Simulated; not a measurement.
Geometry relaxation of CH$_{6}$O$_{2}$SSi

The run: geometry relaxation of CH$_{6}$O$_{2}$SSi. Method and program: RKS PBE0-D4/def2-TZVP.

The geometry is a transition state displaced along its imaginary mode. The reaction was set up to form S5–H6 and H1–O7 and to break H1–O2 and H6–O7 (atoms counted from 1 in the order of the input); sticks are drawn by distance alone. Figures and captions count atoms from 1; the log counts them from 0 in places.

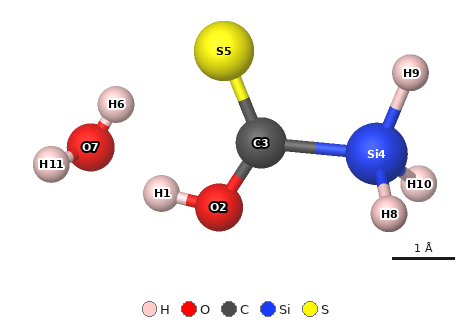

The input geometry (ball-and-stick view, seen at a tilt; atoms are numbered from 1 in the order of the input). Bond lengths as drawn: C–O 1.31 Å, C–S 1.63 Å, C–Si 1.92 Å, H–O 0.82 to 0.98 Å and H–Si 1.48 to 1.49 Å.

Input file:
```yaml
crystal:
  periodic: [false, false, false]
  atoms:
    - {symbol: H, position_ang: [-0.708042, -1.369669, -0.622974]}
    - {symbol: O, position_ang: [-0.921936, -0.633014, -0.006556]}
    - {symbol: C, position_ang: [0.100634, 0.164311, 0.157297]}
    - {symbol: Si, position_ang: [-0.045401, 1.629051, 1.387245]}
    - {symbol: S, position_ang: [1.538518, 0.017604, -0.598816]}
    - {symbol: H, position_ang: [0.689322, -1.682808, -1.410298]}
    - {symbol: O, position_ang: [-0.007113, -2.086682, -1.569268]}
    - {symbol: H, position_ang: [-1.154413, 2.507474, 0.942449]}
    - {symbol: H, position_ang: [1.233460, 2.393094, 1.387004]}
    - {symbol: H, position_ang: [-0.336341, 1.129755, 2.756092]}
    - {symbol: H, position_ang: [-0.388789, -2.069215, -2.422177]}
basis:
  gaussian: {orbitals: def2-TZVP}
hamiltonian: {xc: pbe0, dispersion: d4}
relax: {f_tol: 0.005, max_steps: 200}
```

Run as:
```bash
dft run in.yaml --threads 8 --pin off --events-out ev --progress --plain --max-ram 19148MiB
```

What the program printed:
```
Functional definition: PBE0
  name "PBE0"
  cite "Adamo & Barone, J. Chem. Phys. 110, 6158 (1999) doi:10.1063/1.478522"
  cite "Perdew, Burke & Ernzerhof, Phys. Rev. Lett. 77, 3865 (1996) doi:10.1103/PhysRevLett.77.3865"
  parent pbe
  parameter a = 0.25
  parameter kappa = 0.804
  parameter beta = 0.06672455060314922
  exchange = (1 - a)*pbe_x(kappa = kappa, mu = beta*pi^2/3) + a*exact_x
  correlation = pbe_c(beta = beta)
1285 factors; their error is unknown
mean field evaluation 1: about -23922.9357 eV, gradient 6.7e1 eV
mean field evaluation 2: about -23910.0478 eV, gradient 1.0e2 eV
mean field evaluation 4: about -23930.2553 eV, gradient 7.0e0 eV
mean field evaluation 8: about -23930.3393 eV, gradient 2.0e-1 eV
mean field evaluation 16: about -23930.4056 eV, gradient 1.6e-4 eV
mean field -23930.40555365 eV, -879.4261834853 hartree, gradient 3.3e-5 eV, S^2 0.000000; 0 other end points of the search recorded, 0 dependent functions left out
the calculation of the forces begins
reference -23930.40558490 eV, -879.4261846335 hartree; 29, 29 occupied and 174, 174 virtual orbitals, 1285 factors
relax step   1: F+E_penalty+E_count = -23930.61508174 eV  Δ(F+E_penalty+E_count) = +0.000e0 eV  max|allowed force component| = 1.100e1 eV/Å  Δτ_max = 0.0000 Å  (29 SCF iters, accepted)
these checks for a lower state are left out or cut short: starts, cluster_reference, orbital_swaps, neighbouring_geometries, increment
1285 factors; their error is unknown
mean field -23931.60836106 eV, -879.4703858421 hartree, gradient 1.1e-5 eV, S^2 0.000000; 0 other end points of the search recorded, 0 dependent functions left out
[... from here on the field's lines of each further geometry are left out, up to the last ...]
relax step   2: F+E_penalty+E_count = -23931.81329430 eV  Δ(F+E_penalty+E_count) = -1.198e0 eV  max|allowed force component| = 1.221e0 eV/Å  Δτ_max = 0.1946 Å  (33 SCF iters, accepted)
relax step   3: F+E_penalty+E_count = -23931.87830657 eV  Δ(F+E_penalty+E_count) = -6.501e-2 eV  max|allowed force component| = 9.338e-1 eV/Å  Δτ_max = 0.1944 Å  (33 SCF iters, accepted)
relax step   4: F+E_penalty+E_count = -23931.87957693 eV  Δ(F+E_penalty+E_count) = -1.270e-3 eV  max|allowed force component| = 1.294e0 eV/Å  Δτ_max = 0.1882 Å  (32 SCF iters, accepted)
relax step   5: F+E_penalty+E_count = -23931.88455284 eV  Δ(F+E_penalty+E_count) = -4.976e-3 eV  max|allowed force component| = 8.469e-1 eV/Å  Δτ_max = 0.2000 Å  (42 SCF iters, accepted)
relax step   6: F+E_penalty+E_count = -23931.92977919 eV  Δ(F+E_penalty+E_count) = -4.523e-2 eV  max|allowed force component| = 7.956e-1 eV/Å  Δτ_max = 0.1912 Å  (40 SCF iters, accepted)
relax step   7: F+E_penalty+E_count = -23931.95793011 eV  Δ(F+E_penalty+E_count) = -2.815e-2 eV  max|allowed force component| = 1.758e-1 eV/Å  Δτ_max = 0.2000 Å  (34 SCF iters, accepted)
relax step   8: F+E_penalty+E_count = -23931.96191602 eV  Δ(F+E_penalty+E_count) = -3.986e-3 eV  max|allowed force component| = 1.157e-1 eV/Å  Δτ_max = 0.0609 Å  (33 SCF iters, accepted)
relax step   9: F+E_penalty+E_count = -23931.96333629 eV  Δ(F+E_penalty+E_count) = -1.420e-3 eV  max|allowed force component| = 6.632e-2 eV/Å  Δτ_max = 0.0292 Å  (34 SCF iters, accepted)
relax step  10: F+E_penalty+E_count = -23931.96357304 eV  Δ(F+E_penalty+E_count) = -2.367e-4 eV  max|allowed force component| = 9.007e-3 eV/Å  Δτ_max = 0.0177 Å  (34 SCF iters, accepted)
relax step  11: F+E_penalty+E_count = -23931.96359887 eV  Δ(F+E_penalty+E_count) = -2.583e-5 eV  max|allowed force component| = 1.419e-2 eV/Å  Δτ_max = 0.0114 Å  (34 SCF iters, accepted)
the calculation of the forces begins
reference -23931.76182088 eV, -879.4760253865 hartree; 29, 29 occupied and 174, 174 virtual orbitals, 1285 factors
relax step  12: F+E_penalty+E_count = -23931.96363567 eV  Δ(F+E_penalty+E_count) = -3.680e-5 eV  max|allowed force component| = 2.741e-3 eV/Å  Δτ_max = 0.0046 Å  (37 SCF iters, accepted)
```

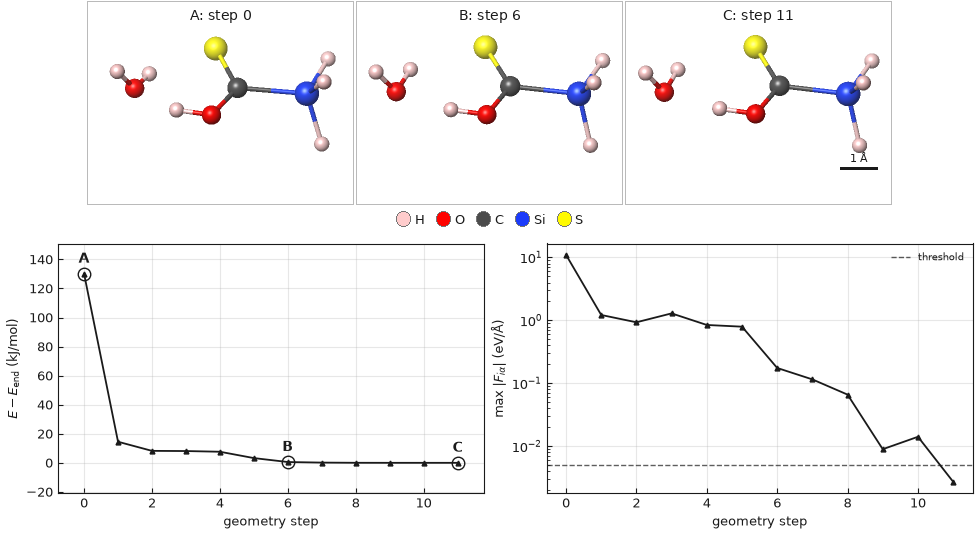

Frames of the relaxation (ball-and-stick view, seen at a tilt) above the curves, on which the letters mark them (the first geometry is step 0 here and step 1 in the log).

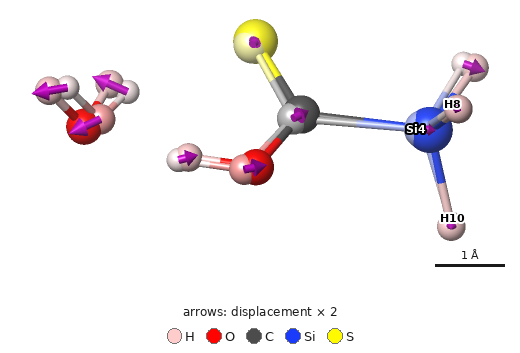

Start (faint) and end (solid) with the displacements as pink arrows, magnified 2 times (ball-and-stick view, seen at a tilt). The two geometries are laid on each other by the best rigid fit. H6 moves most after the best rigid fit: 0.29 Å. By element the largest moves are H 0.29 Å, O 0.26 Å, C 0.15 Å, S 0.10 Å, Si 0.09 Å. Among the contacts that change: H6–O7 0.821 → 0.977 Å, O7–H11 0.935 → 0.961 Å, H1–O2 0.984 → 1.003 Å, C3–Si4 1.918 → 1.905 Å. Among the angles that change: H6–O7–H11 120.9° → 106.5°, O2–C3–Si4 119.1° → 113.0°, Si4–C3–S5 115.7° → 121.2°. The energy falls by 130.1 kJ/mol in 11 geometry steps. Largest force component: 11 eV/Å at the start, 0.0027 eV/Å at the end. (Atoms are counted from 1 in the order of the input.)

```
1285 factors; their error is unknown
mean field -23931.76178856 eV, -879.4760241987 hartree, gradient 1.2e-5 eV, S^2 0.000000; 1 other end points of the search recorded, 0 dependent functions left out
the calculation of the forces begins
reference -23931.76182088 eV, -879.4760253865 hartree; 29, 29 occupied and 174, 174 virtual orbitals, 1285 factors
Total energy: -23931.96366799 eV, -879.4834431311 hartree
Atom 0 at    -0.711296    -1.228843    -0.572471 Å, force    -0.001205     0.000887    -0.001962 eV/Å
Atom 1 at    -0.869649    -0.487376     0.084673 Å, force     0.001346    -0.002127     0.000514 eV/Å
Atom 2 at     0.193811     0.268146     0.212219 Å, force    -0.001596     0.002334    -0.001098 eV/Å
Atom 3 at    -0.050829     1.697685     1.446781 Å, force     0.002642    -0.000699     0.001221 eV/Å
Atom 4 at     1.620990     0.060247    -0.576465 Å, force     0.000598    -0.000428     0.000047 eV/Å
Atom 5 at     0.738808    -1.831419    -1.648105 Å, force    -0.002741    -0.001118    -0.000895 eV/Å
Atom 6 at    -0.110118    -2.315340    -1.651125 Å, force     0.000969     0.000250     0.000056 eV/Å
Atom 7 at    -1.186001     2.529708     0.972238 Å, force    -0.001025     0.000204    -0.000950 eV/Å
Atom 8 at     1.193213     2.492512     1.519834 Å, force    -0.000603    -0.000105     0.000136 eV/Å
Atom 9 at    -0.389095     1.114068     2.769671 Å, force    -0.000124     0.000330     0.001046 eV/Å
Atom 10 at    -0.429934    -2.299487    -2.557251 Å, force     0.001740     0.000473     0.001885 eV/Å
Dipole moment:    -0.205501    -0.000617    -0.294025 e Å
```

Trajectory as extended XYZ (Å, eV, eV/Å), 12 frames, from step=1 to step=12:
```
11
Properties=species:S:1:pos:R:3:forces:R:3 step=1 energy=-23930.61508
H    -0.7080   -1.3697   -0.6230    0.1246  -0.6533  -0.6746
O    -0.9219   -0.6330   -0.0066   -0.8156   2.0426   2.1201
C     0.1006    0.1643    0.1573   -0.5174   0.1372   0.4060
Si   -0.0454    1.6291    1.3872   -0.0095  -0.0223  -0.1104
S     1.5385    0.0176   -0.5988    1.1162   0.4088  -0.0712
H     0.6893   -1.6828   -1.4103   11.0035   6.2431   1.1909
O    -0.0071   -2.0867   -1.5693  -10.8003  -8.2532  -1.4914
H    -1.1544    2.5075    0.9424   -0.0810   0.0238   0.0021
H     1.2335    2.3931    1.3870   -0.1715  -0.1585  -0.0314
H    -0.3363    1.1298    2.7561   -0.0282  -0.0661  -0.0293
H    -0.3888   -2.0692   -2.4222    0.1792   0.2980  -1.3107
11
Properties=species:S:1:pos:R:3:forces:R:3 step=2 energy=-23931.81329
H    -0.6878   -1.3227   -0.6219    0.0427   0.2158   0.0480
O    -0.8869   -0.5696    0.0393   -0.0209   0.3595   0.4099
C     0.1452    0.2132    0.2111   -0.2677   0.0678   0.1079
Si   -0.0662    1.6731    1.4197    0.0375  -0.0720  -0.0354
S     1.6168    0.0734   -0.5080    0.2059  -0.2397  -0.1982
H     0.7805   -1.7505   -1.5630    0.7385   0.5762  -0.7111
O    -0.0710   -2.1895   -1.6382   -1.0318  -1.2208   0.8883
H    -1.1829    2.5386    0.9620   -0.0317  -0.0060   0.0089
H     1.2176    2.4109    1.4130   -0.0924   0.0360   0.0608
H    -0.3666    1.1390    2.7732   -0.0305   0.0089  -0.0014
H    -0.4990   -2.2160   -2.4871    0.4503   0.2744  -0.5776
11
Properties=species:S:1:pos:R:3:forces:R:3 step=3 energy=-23931.87831
H    -0.6761   -1.2838   -0.6134   -0.0267   0.3101   0.2734
O    -0.8778   -0.5268    0.0548   -0.0294  -0.1037  -0.1739
C     0.1684    0.2310    0.2254    0.1790  -0.0547   0.1204
Si   -0.0612    1.6877    1.4322   -0.0360   0.0073   0.0098
S     1.6540    0.0024   -0.4599   -0.0838   0.0212  -0.1247
H     0.7756   -1.6701   -1.7399   -0.9338  -0.5418  -0.1643
O    -0.0626   -2.2147   -1.6424    0.3770   0.1020  -0.0434
H    -1.1840    2.5421    0.9650    0.0000  -0.0183  -0.0234
H     1.2029    2.4528    1.4697   -0.0184   0.0195   0.0225
H    -0.3975    1.1504    2.7766    0.0082  -0.0210  -0.0211
H    -0.5418   -2.3711   -2.4681    0.5638   0.2793   0.1246
11
Properties=species:S:1:pos:R:3:forces:R:3 step=4 energy=-23931.87958
H    -0.7044   -1.2646   -0.6139   -0.0753   0.2956   0.2374
O    -0.8828   -0.5233    0.0766    0.0767  -0.2608  -0.0851
C     0.1735    0.2229    0.2368    0.1987   0.1707  -0.3696
Si   -0.0527    1.6860    1.4363   -0.0125  -0.0428   0.0980
S     1.6136    0.0477   -0.5671   -0.1775  -0.0653   0.2064
H     0.8001   -1.7931   -1.5996   -1.2938  -0.4163  -0.4168
O    -0.1094   -2.2420   -1.6382    0.4956   0.1438  -0.6557
H    -1.1872    2.5251    0.9688    0.0107  -0.0392  -0.0336
H     1.1991    2.4709    1.4723   -0.0014  -0.0020   0.0043
H    -0.3781    1.1440    2.7810    0.0031   0.0019  -0.0033
H    -0.4719   -2.2738   -2.5530    0.7758   0.2144   1.0180
11
Properties=species:S:1:pos:R:3:forces:R:3 step=5 energy=-23931.88455
H    -0.8563   -1.2283   -0.4891    0.5219  -0.1119  -0.2239
O    -0.8730   -0.4699    0.1434   -0.7292  -0.1993   0.0970
C     0.2126    0.2507    0.1988    0.1671   0.3518   0.2167
Si   -0.0384    1.6971    1.4342    0.1376  -0.1562  -0.1530
S     1.6062    0.0083   -0.6249    0.0688   0.0329  -0.0243
H     0.7035   -1.7764   -1.5569   -0.0491  -0.1901  -0.0725
O    -0.0695   -2.3670   -1.7035    0.1275   0.1639   0.8469
H    -1.1904    2.4950    0.9517   -0.0225   0.0408  -0.0070
H     1.1944    2.5098    1.4989    0.0024   0.0104   0.0017
H    -0.3629    1.0986    2.7505   -0.0024   0.0061   0.0477
H    -0.3262   -2.2180   -2.6032   -0.2222   0.0517  -0.7292
11
Properties=species:S:1:pos:R:3:forces:R:3 step=6 energy=-23931.92978
H    -0.6899   -1.2998   -0.5504   -0.1449   0.3549   0.0120
O    -0.8736   -0.5007    0.0544    0.7956   0.1581   0.1884
C     0.2205    0.2370    0.1937   -0.6963  -0.2157  -0.1207
Si   -0.0496    1.6733    1.4172   -0.0111   0.0179   0.0095
S     1.6495    0.0192   -0.5924   -0.0568  -0.0392   0.0943
H     0.7327   -1.7938   -1.5910    0.0634  -0.0279   0.0504
O    -0.1186   -2.2807   -1.6105    0.1009  -0.1333  -0.1658
H    -1.1892    2.4902    0.9281   -0.0154  -0.0214  -0.0109
H     1.1704    2.5012    1.5062    0.0525  -0.0169  -0.0179
H    -0.3905    1.0965    2.7423   -0.0010  -0.0138  -0.0081
H    -0.4619   -2.1427   -2.4977   -0.0869  -0.0627  -0.0312
11
Properties=species:S:1:pos:R:3:forces:R:3 step=7 energy=-23931.95793
H    -0.7342   -1.2371   -0.5525   -0.0328  -0.0105  -0.0921
O    -0.8840   -0.4939    0.1026   -0.0376  -0.0342   0.0361
C     0.1823    0.2556    0.2130    0.1758   0.0790  -0.0280
Si   -0.0437    1.6951    1.4420   -0.0179  -0.0351  -0.0241
S     1.6036    0.0375   -0.5931   -0.0675   0.0693   0.0987
H     0.7300   -1.7939   -1.6264    0.0324   0.0164   0.0457
O    -0.1169   -2.2827   -1.6514    0.0606  -0.0888   0.0436
H    -1.1790    2.5242    0.9632   -0.0015   0.0097   0.0089
H     1.2005    2.4896    1.5102    0.0079  -0.0089  -0.0087
H    -0.3802    1.1134    2.7658   -0.0006   0.0100   0.0097
H    -0.3786   -2.3080   -2.5734   -0.1188  -0.0070  -0.0898
11
Properties=species:S:1:pos:R:3:forces:R:3 step=8 energy=-23931.96192
H    -0.7103   -1.2450   -0.5675   -0.0262   0.0415   0.0106
O    -0.8677   -0.4975    0.0863    0.1096   0.0308   0.0023
C     0.1975    0.2586    0.2111   -0.0235  -0.0135  -0.0091
Si   -0.0506    1.6930    1.4407    0.0038  -0.0113  -0.0119
S     1.6295    0.0538   -0.5755   -0.1096  -0.0233   0.0266
H     0.7249   -1.8037   -1.6311    0.0339  -0.0370   0.0001
O    -0.1132   -2.3089   -1.6456    0.0089   0.0254  -0.1157
H    -1.1852    2.5218    0.9597   -0.0051  -0.0003   0.0009
H     1.1917    2.4899    1.5117    0.0072   0.0027   0.0017
H    -0.3893    1.1145    2.7655   -0.0028  -0.0005   0.0023
H    -0.4276   -2.2767   -2.5552    0.0038  -0.0143   0.0922
11
Properties=species:S:1:pos:R:3:forces:R:3 step=9 energy=-23931.96334
H    -0.7142   -1.2333   -0.5734    0.0074   0.0328   0.0290
O    -0.8696   -0.4935    0.0890    0.0221  -0.0125  -0.0218
C     0.1935    0.2624    0.2164    0.0137   0.0066  -0.0253
Si   -0.0510    1.6967    1.4462    0.0057  -0.0131  -0.0014
S     1.6225    0.0592   -0.5735   -0.0479  -0.0081   0.0170
H     0.7380   -1.8212   -1.6505   -0.0493  -0.0299   0.0161
O    -0.1111   -2.3081   -1.6506    0.0663   0.0236  -0.0114
H    -1.1846    2.5284    0.9675   -0.0020  -0.0012  -0.0011
H     1.1944    2.4895    1.5148    0.0012   0.0037   0.0038
H    -0.3898    1.1196    2.7717   -0.0019   0.0006   0.0026
H    -0.4281   -2.2997   -2.5576   -0.0152  -0.0024  -0.0074
11
Properties=species:S:1:pos:R:3:forces:R:3 step=10 energy=-23931.96357
H    -0.7118   -1.2307   -0.5702    0.0053   0.0046  -0.0006
O    -0.8681   -0.4905    0.0886    0.0034  -0.0010  -0.0011
C     0.1947    0.2665    0.2143   -0.0043   0.0022  -0.0046
Si   -0.0506    1.6979    1.4466   -0.0036  -0.0006   0.0025
S     1.6211    0.0615   -0.5765   -0.0048  -0.0090   0.0002
H     0.7386   -1.8379   -1.6445    0.0038   0.0053  -0.0001
O    -0.1130   -2.3164   -1.6545    0.0010   0.0010   0.0001
H    -1.1868    2.5276    0.9698    0.0014  -0.0003   0.0003
H     1.1926    2.4941    1.5175    0.0003  -0.0002   0.0005
H    -0.3888    1.1175    2.7710    0.0011   0.0002  -0.0008
H    -0.4279   -2.2896   -2.5621   -0.0035  -0.0022   0.0036
11
Properties=species:S:1:pos:R:3:forces:R:3 step=11 energy=-23931.96360
H    -0.7105   -1.2302   -0.5704    0.0025  -0.0089  -0.0061
O    -0.8686   -0.4899    0.0875   -0.0114   0.0080   0.0005
C     0.1938    0.2672    0.2137    0.0121  -0.0051   0.0107
Si   -0.0508    1.6979    1.4468   -0.0045   0.0032  -0.0007
S     1.6217    0.0584   -0.5733    0.0003   0.0041  -0.0063
H     0.7380   -1.8295   -1.6522    0.0097   0.0019   0.0101
O    -0.1098   -2.3150   -1.6529   -0.0063   0.0011  -0.0142
H    -1.1860    2.5288    0.9697    0.0010   0.0008   0.0013
H     1.1931    2.4930    1.5189   -0.0002  -0.0002  -0.0001
H    -0.3900    1.1175    2.7709    0.0008  -0.0012  -0.0018
H    -0.4311   -2.2982   -2.5586   -0.0039  -0.0037   0.0066
11
Properties=species:S:1:pos:R:3:forces:R:3 step=12 energy=-23931.96364
H    -0.7113   -1.2288   -0.5725   -0.0012   0.0009  -0.0020
O    -0.8696   -0.4874    0.0847    0.0013  -0.0021   0.0005
C     0.1938    0.2681    0.2122   -0.0016   0.0023  -0.0011
Si   -0.0508    1.6977    1.4468    0.0026  -0.0007   0.0012
S     1.6210    0.0602   -0.5765    0.0006  -0.0004   0.0000
H     0.7388   -1.8314   -1.6481   -0.0027  -0.0011  -0.0009
O    -0.1101   -2.3153   -1.6511    0.0010   0.0003   0.0001
H    -1.1860    2.5297    0.9722   -0.0010   0.0002  -0.0009
H     1.1932    2.4925    1.5198   -0.0006  -0.0001   0.0001
H    -0.3891    1.1141    2.7697   -0.0001   0.0003   0.0010
H    -0.4299   -2.2995   -2.5573    0.0017   0.0005   0.0019
```

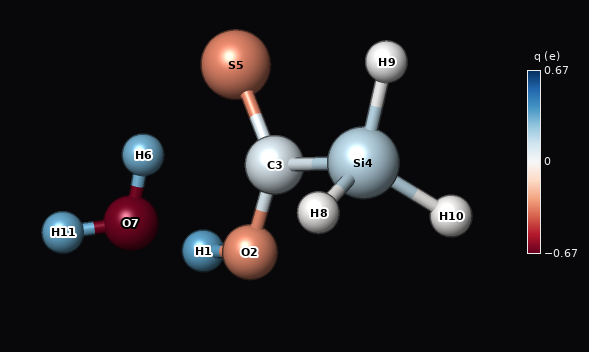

Mulliken charges, as the colour of each atom (ball-and-stick view, seen at a tilt; atoms are numbered from 1 in the order of the input; Mulliken charges depend strongly on the basis). By element: H −0.01 to +0.36, O −0.64 to −0.31, C +0.09, Si +0.18 and S −0.32 e.

Summary:

- outcome: converged
- total energy: −23931.9637 eV
- mean-field energy: −23931.7618 eV
- dispersion energy: −0.2018 eV
- SCF solution under orbital rotations: stable
- largest force (length of the vector) at the end: 0.003 eV/Å
- dipole moment: 1.72 D
- hardware: 8 threads of AMD EPYC, 31 GiB of memory available, shared host
- wall time: 25 s (CPU time 2.8 min)
- peak memory: 0.59 GiB
